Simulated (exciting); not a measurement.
# Zr L₃-edge absorption of ZrO2 (Cubic zirconia), all-electron BSE, part 3 of 3

Aim: the Zr L₃ absorption edge of ZrO2 (Cubic zirconia) with the electron–hole interaction treated explicitly, and what each term of the kernel does.

exciting sodium; X-ray absorption, core-level Bethe-Salpeter equation, exchange and statically screened direct term, Tamm-Dancoff, all-electron LAPW+lo PBE.

So far. Step 5 (Independent particles): Maxima (height): 0.9 eV (0.58), 4.1 eV (0.62) and 17.5 eV (0.14). Against the singlet run the r.m.s. difference is 105 %. Moving the earlier curve by +4.7 eV leaves 31 %. The highest maximum lies at 4.1 eV (0.62), against -1.1 eV (1.00). Step 6 (Exchange alone): Maxima (height): 0.9 eV (0.58), 4.1 eV (0.62) and 17.5 eV (0.14). The spectrum is that of the independent-particle run within 1 %.

The database entry behind the starting cell differs from later determinations by our own check (about 0.5 % short), so it need not match the best structure at ambient conditions.

## (8) Coarser mesh

Changed against the first singlet run: k mesh from 4×4×4 to 2×2×2.

Input file input.xml:

```
<input>
  <title>ZrO2</title>
  <structure speciespath="." autormt="false" epslat="1.0e-5">
    <crystal>
      <basevect>0.0000000000 4.7904557250 4.7904557250</basevect>
      <basevect>4.7904557250 0.0000000000 4.7904557250</basevect>
      <basevect>4.7904557250 4.7904557250 0.0000000000</basevect>
    </crystal>
    <species speciesfile="Zr.xml" rmt="2.240">
      <atom coord="0.0000000000 0.0000000000 0.0000000000"/>
    </species>
    <species speciesfile="O.xml" rmt="1.784">
      <atom coord="0.7500000000 0.7500000000 0.7500000000"/>
      <atom coord="0.2500000000 0.2500000000 0.2500000000"/>
    </species>
  </structure>
  <groundstate do="skip" xctype="GGA_PBE" ngridk="5 5 5" rgkmax="7" gmaxvr="14" nempty="8" swidth="0.001" maxscl="100" epsengy="1e-5"/>
  <xs xstype="BSE" ngridk="2 2 2" ngridq="2 2 2" vkloff="0.097 0.273 0.493" rgkmax="7" nempty="23" gqmax="3" lmaxapwwf="5" lmaxemat="3" broad="0.02903" tevout="true">
    <energywindow intv="79.329 80.946" points="439"/>
    <screening screentype="full" nempty="39"/>
    <BSE xas="true" xasspecies="1" xasatom="1" xasedge="L3" bsetype="singlet" nstlxas="1 19"/>
    <qpointset>
      <qpoint>0 0 0</qpoint>
    </qpointset>
    <plan>
      <doonly task="xsgeneigvec"/>
      <doonly task="writepmatxs"/>
      <doonly task="scrgeneigvec"/>
      <doonly task="scrwritepmat"/>
      <doonly task="screen"/>
      <doonly task="scrcoulint"/>
    </plan>
  </xs>
</input>
```

Input file input.xml for the exchange start (cutoff and plan only):

```
  gqmax="2"
  <plan>
    <doonly task="exccoulint"/>
  </plan>
```

Input file input.xml for the last start (plan only):

```
  <plan>
    <doonly task="bse"/>
  </plan>
```

Launch:

```bash
OMP_NUM_THREADS=1 mpirun -n 4 exciting
OMP_NUM_THREADS=1 mpirun -n 4 exciting
OMP_NUM_THREADS=4 exciting
```

Numbers of over 12 decimals in the logs are rounded to 6 here.

The log of the run:

```text
| EXCITING SODIUM started for task xsgeneigvec ( 301)                          =
One-shot GS runs for BSE calculations
One-shot GS runs for k+qmt/2 grids
Info(xsgeneigvec): Generating eigenvectors for Q-point      1
Info(xsgeneigvec): Generation of eigenvectors finished
| EXCITING SODIUM started for task writepmatxs ( 320)                          =
Info(writepmatxs): Momentum matrix elements finished
| EXCITING SODIUM started for task scrgeneigvec ( 401)                         =
One-shot GS runs for BSE calculations
One-shot GS runs for k+qmt/2 grids
[...]
Info(setup_bse_block): Setting up RR part of hamiltonian
Info(setup_bse_block): Singlet spin state
Info(bse): Diagonalizing RR Hamiltonian (TDA)
Info(bse): Invoking Lapack routine ZHEEVR
       608 eigen solutions found in the interval:
         i1=       1 i2=     608
Info(bse): Writing excition energies and oscillator strengths to text file.
Info(makespectrum_dist): Making spectrum using formula for coupling with time reversed AR basis.
Info(makespectrum_dist): Using formalism for vanishing momentum transfer.
Info(writederived): Writing quantities derived from the macroscopic dielectric function.
Info(bselauncher): Spectrum finished for iqmt=  1
Info(bselauncher): All done for BSE type singlet
```

Run time: 38 s. Hardware: 4 MPI ranks of Arm Neoverse V1, shared host.

Wall time by task: xsgeneigvec 2.9 s, writepmatxs 2.6 s, scrgeneigvec 1.7 s, scrwritepmat 2 s, screen 3.3 s, scrcoulint 3.8 s, exccoulint 17 s, bse 0.89 s.

These settings are cheaper. The spectrum differs from the singlet run by 4 % r.m.s. The highest maximum lies at -1.1 eV (0.96), against -1.1 eV (1.00). The lowest bare transition of this run lies at 0.42 eV, against 0.13. A coarse mesh samples few band energies, and it inflates the long-range part of the attraction.

| E (eV) | first run | this run |
| --- | --- | --- |
| -9.0 | 0.02 | 0.02 |
| -8.0 | 0.03 | 0.03 |
| -7.0 | 0.05 | 0.05 |
| -6.0 | 0.08 | 0.08 |
| -5.0 | 0.17 | 0.17 |
| -4.0 | 0.50 | 0.48 |
| -3.0 | 0.69 | 0.71 |
| -2.0 | 0.58 | 0.58 |
| -1.0 | 0.98 | 0.95 |
| 0.0 | 0.46 | 0.49 |
| 1.0 | 0.24 | 0.25 |
| 2.0 | 0.12 | 0.13 |
| 3.0 | 0.10 | 0.10 |
| 4.0 | 0.08 | 0.07 |
| 5.0 | 0.05 | 0.05 |
| 6.0 | 0.05 | 0.05 |
| 7.0 | 0.05 | 0.05 |
| 8.0 | 0.05 | 0.05 |
| 9.0 | 0.05 | 0.05 |
| 10.0 | 0.04 | 0.04 |
| 11.0 | 0.04 | 0.04 |
| 12.0 | 0.04 | 0.04 |
| 13.0 | 0.05 | 0.05 |
| 14.0 | 0.07 | 0.08 |
| 15.0 | 0.09 | 0.09 |
| 16.0 | 0.09 | 0.09 |
| 17.0 | 0.07 | 0.07 |
| 18.0 | 0.05 | 0.06 |
| 19.0 | 0.05 | 0.05 |
| 20.0 | 0.05 | 0.05 |
| 21.0 | 0.05 | 0.05 |
| 22.0 | 0.06 | 0.06 |
| 23.0 | 0.06 | 0.06 |
| 24.0 | 0.06 | 0.05 |

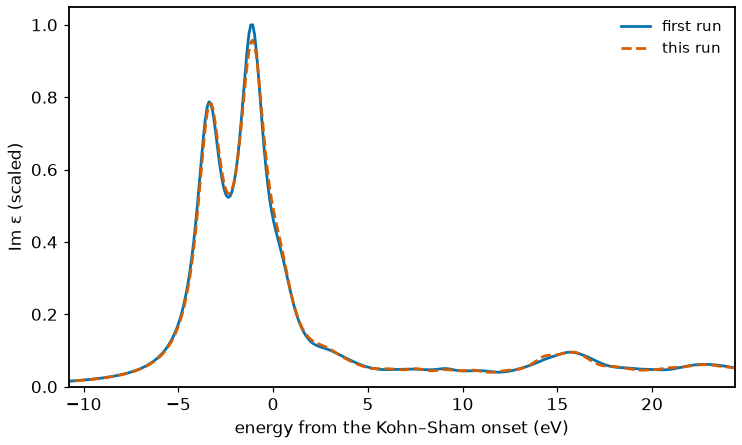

This run beside the first singlet run.

## (9) From independent particles to the full kernel

| level | curve passes 0.15 (eV) | highest maximum (eV) | its height |
| --- | --- | --- | --- |
| IP | -0.7 | 4.1 | 0.62 |
| RPA | -0.7 | 4.1 | 0.62 |
| singlet | -5.1 | -1.1 | 1.00 |

| E (eV) | IP | RPA | singlet |
| --- | --- | --- | --- |
| -9.0 | 0.01 | 0.01 | 0.02 |
| -8.0 | 0.01 | 0.01 | 0.03 |
| -7.0 | 0.01 | 0.01 | 0.05 |
| -6.0 | 0.01 | 0.01 | 0.08 |
| -5.0 | 0.02 | 0.02 | 0.17 |
| -4.0 | 0.03 | 0.03 | 0.50 |
| -3.0 | 0.04 | 0.04 | 0.69 |
| -2.0 | 0.06 | 0.06 | 0.58 |
| -1.0 | 0.12 | 0.12 | 0.98 |
| 0.0 | 0.31 | 0.31 | 0.46 |
| 1.0 | 0.58 | 0.58 | 0.24 |
| 2.0 | 0.39 | 0.39 | 0.12 |
| 3.0 | 0.54 | 0.54 | 0.10 |
| 4.0 | 0.62 | 0.62 | 0.08 |
| 5.0 | 0.51 | 0.52 | 0.05 |
| 6.0 | 0.28 | 0.28 | 0.05 |
| 7.0 | 0.15 | 0.16 | 0.05 |
| 8.0 | 0.11 | 0.11 | 0.05 |
| 9.0 | 0.08 | 0.08 | 0.05 |
| 10.0 | 0.06 | 0.06 | 0.04 |
| 11.0 | 0.07 | 0.07 | 0.04 |
| 12.0 | 0.06 | 0.06 | 0.04 |
| 13.0 | 0.06 | 0.06 | 0.05 |
| 14.0 | 0.06 | 0.06 | 0.07 |
| 15.0 | 0.07 | 0.07 | 0.09 |
| 16.0 | 0.09 | 0.09 | 0.09 |
| 17.0 | 0.13 | 0.13 | 0.07 |
| 18.0 | 0.12 | 0.12 | 0.05 |
| 19.0 | 0.10 | 0.10 | 0.05 |
| 20.0 | 0.09 | 0.09 | 0.05 |
| 21.0 | 0.07 | 0.07 | 0.05 |
| 22.0 | 0.07 | 0.07 | 0.06 |
| 23.0 | 0.08 | 0.08 | 0.06 |
| 24.0 | 0.09 | 0.09 | 0.06 |

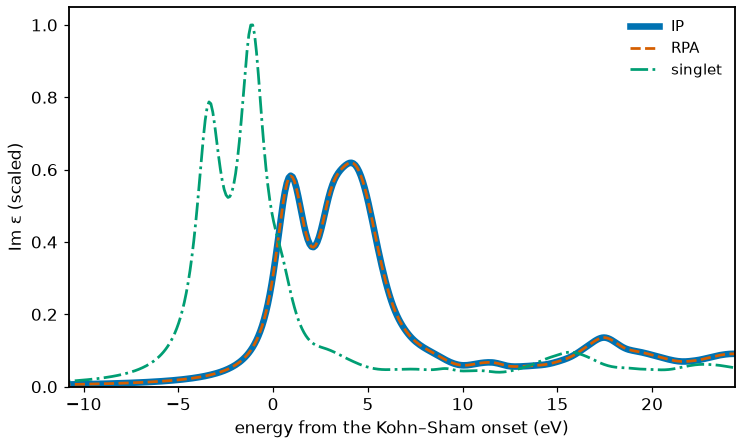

The spectrum at each level.

## (10) Outcome

```json
{"absorber and edge": "Zr L₃, atom 1", "surroundings": "8 O at 2.20 Å (cubic, site symmetry m-3m)", "first bright state": "-3.41 eV from the Kohn–Sham onset, on this mesh", "highest maximum": "-1.1 eV", "cost of the BSE run": "5.7 min on 4 MPI ranks of Arm Neoverse V1, shared host; the last task ran on as many threads"}
```

What this shows: Is a core exciton bound? Yes on this mesh: the first bright state (over 5 % of the brightest) lies at -3.41 eV from the Kohn–Sham onset and at -3.54 eV from the lowest bare transition of its own mesh. Exchange alone changes the independent-particle spectrum by 0.1 % r.m.s. Binding energies aren't converged on 64 k points, and fine structure above the first lines is partly noise of the mesh. The kernel cutoff is low for a compact core orbital, so the effect of exchange is a lower bound. The zero comes from the unshifted 5×5×5 ground-state mesh; it is exact only where the band minimum lies on that mesh. The conduction states carry no spin here, so the exchange coupling to the spinor core hole is only partly held. This core level is treated alone, with no coupling to its spin–orbit partner. The Kohn–Sham onset, 2171 eV, is no photon energy (tabulated edge of the element: 2223 eV): the scale needs a rigid shift. Bands and screening come from semilocal DFT, whose small gap overscreens. Vibrations and energy-dependent lifetimes are left out. The structure is a published determination, not relaxed.

[Banner, clock and machine lines of the logs are left out without a mark of their own.]

[Logs are printed without paths, hosts, clocks, repeated set-up lines and the standing remarks that a program may print on its own settings, such as how far it seeks lower states.]

[Hosts, paths, dates, database ids (printed as entryN), source tags and the programs' standing remarks are cut or masked in the printed files.]
